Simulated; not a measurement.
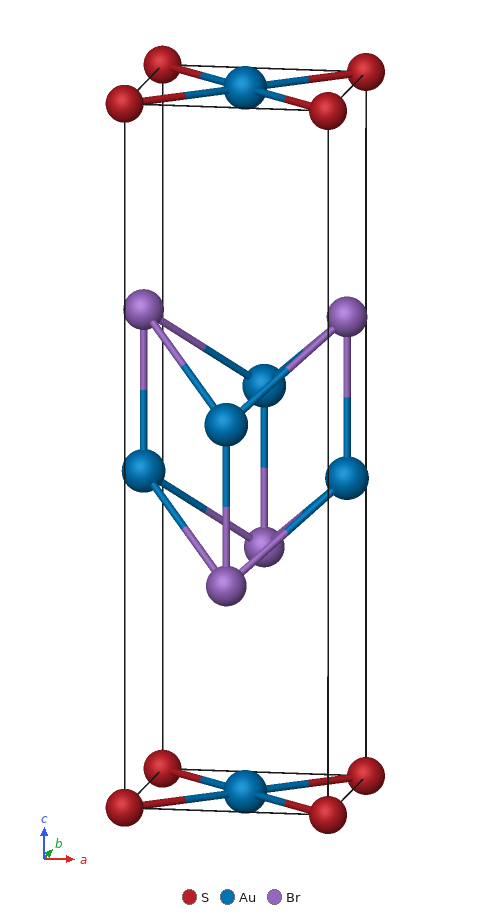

Drawn in the ball-and-stick manner and seen slightly off an axis. One conventional unit cell is framed, with atoms on its boundary repeated. Cell: a = 3.58 Å, b = 3.58 Å, c = 12.40 Å, α = 90.00°, β = 90.00°, γ = 90.00°.

Its origin is a structure type filled with these elements by a generator (whether the compound takes this form wasn't checked). Earlier steps of the study, as a rule a relaxation of our own, may have changed the cell and positions, so they can lie some per cent off the listed ones. It went into a calculation with the program.

In words:

The solid is Au3SBr2. It is primitive tetragonal, space group P-4m2 (No. 115). Counting shared atoms by their share gives 3 Au, 1 S, 2 Br, or 6 atoms. Each S has four Au in a square planar arrangement at about 2.5 Å. About every Br there are five Au at about 2.8 to 3.0 Å. Not all metal-metal contacts are counted. The bonds build AuS and AuBr layers parallel to (001).

Method used: DFT PBE, scalar-relativistic, plane waves, PAW. It ran with a 420 eV plane-wave basis, Brillouin-zone sampling on a 10×10×4 mesh, Gaussian smearing of 0.1 eV, no spin polarisation.

Metal or not?

A metal: bands cross the Fermi level.

How charged are the atoms, by the Bader scheme?

Au +0.25 to +0.35 e; S -0.35 e; Br -0.25 e.

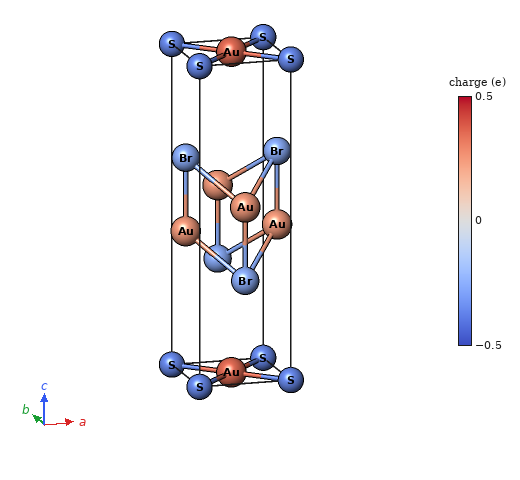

The atoms coloured by those charges. The run's cell of 6 atoms is drawn.

Do the forces and the stress vanish for this geometry?

Yes. All forces vanish to within 0.01 eV/Å. The pressure is 0.0 GPa, close to zero.

The PBE single point behind this (6 atoms in its input) took 67 s of wall time on one thread of AMD EPYC 9R45 (Zen 5), with a peak memory of 0.93 GiB. The command was `dft run input.yaml --threads 1 --pin off --max-ram 2560MiB --backend cpu --events-out ev --progress --plain --runs-dir out`. The host was shared with other jobs. The program was a development build.
